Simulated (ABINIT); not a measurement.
HgS (P3_221), treated twice.

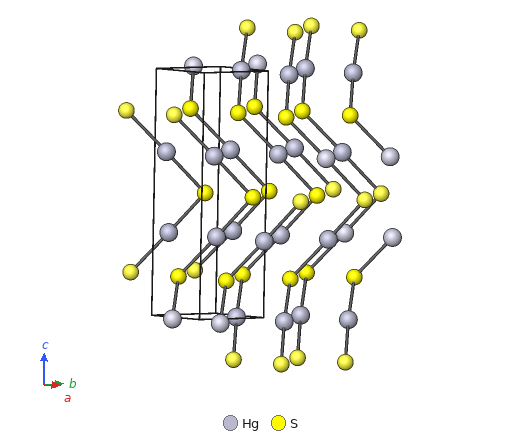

The structure (mercury light grey, sulfur yellow). 2×2×1 cells are drawn. Some periodic images of atoms are drawn too.

```xyz
6
Lattice="4.4307 0.0000 0.0000 -2.2154 3.8371 0.0000 0.0000 0.0000 9.7456" Properties=species:S:1:pos:R:3 pbc="T T T"
Hg    1.0702    0.0000    6.4971
Hg    1.6802    2.9103    0.0000
Hg   -0.5351    0.9269    3.2485
S     2.4080    0.0000    1.6243
S     1.0113    1.7517    4.8728
S    -1.2040    2.0854    8.1213
```

The cell and positions are those that the Materials Project relaxed with its own functionals (PBE, PBE+U or r2SCAN), kept fixed. Spin-orbit coupling is left out unless a run names it.

The first (ABINIT, G0W0 on PBE, norm-conserving files, 3×3×2 mesh, 157 bands, screening to 103.4 eV, Godby-Needs plasmon pole) moved the gap on the mesh from 1.68 eV to 2.73 eV.

Q: What gap does the second give (ABINIT, evGW on PBE, norm-conserving files, 3×3×2 mesh, 157 bands, screening to 103.4 eV, Godby-Needs plasmon pole, carried to self-consistency)?

3.08 eV, that is +0.35 eV from the first. Updating W too weakens the screening and widens the gap further.

The 3×3×2 mesh is coarse for this cell, which bears on the long-range parts of exchange and screening.

In the updated screening the q = 0 part is built from Kohn-Sham bands under a rigid shift, the other q from the quasiparticle levels.

Measured cost of this study's runs, whether or not they are used above (ABINIT, PBE, HgS, 6 atoms, k-mesh 3×3×2, cutoff 29 Ha), all on 4 MPI ranks of Arm Neoverse V1, shared host:

| run | bands | screening cutoff | frequencies | runs | wall time |
| --- | --- | --- | --- | --- | --- |
| SCF | – | – | – | 1 | 50 s |
| states at fixed density | 171 | – | – | 1 | 2.3 min |
| screening | 157 | 3.8 Ha | plasmon pole | 1 | 2.5 min |
| G0W0 self-energy | 157 | 3.8 Ha | plasmon pole | 1 | 22 s |
| screening, one cycle | 157 | 3.8 Ha | plasmon pole | 6 | 72 to 82 s each |
| evGW self-energy, one cycle | 157 | 3.8 Ha | plasmon pole | 3 | 10 min each |

Each time is that of one step. Some steps read the files of earlier runs, which need not all be listed here.

[Paths, hosts, dates, memory and timing lines, banners, echoed tables and standing remarks are left out of the program output.]

[Logs are printed without paths, hosts, clocks, repeated set-up lines and the standing remarks that a program may print on its own settings, such as how far it seeks lower states.]

[Runs of the session that timed out or met a known fault of the program may be left out.]

[Hosts, paths, dates, database ids (printed as entryN), source tags and the programs' standing remarks are cut or masked in the printed files.]

[G0W0 gaps are taken among the corrected bands and points alone; a level outside them can change the order at an edge.]

[Where the unnamed code stands beside ABINIT at settings called matched, ABINIT's density can come from a denser mesh and the files from another edition; pairs whose starting gaps differed by over 0.03 eV were left out, so agreement reads better than it is.]
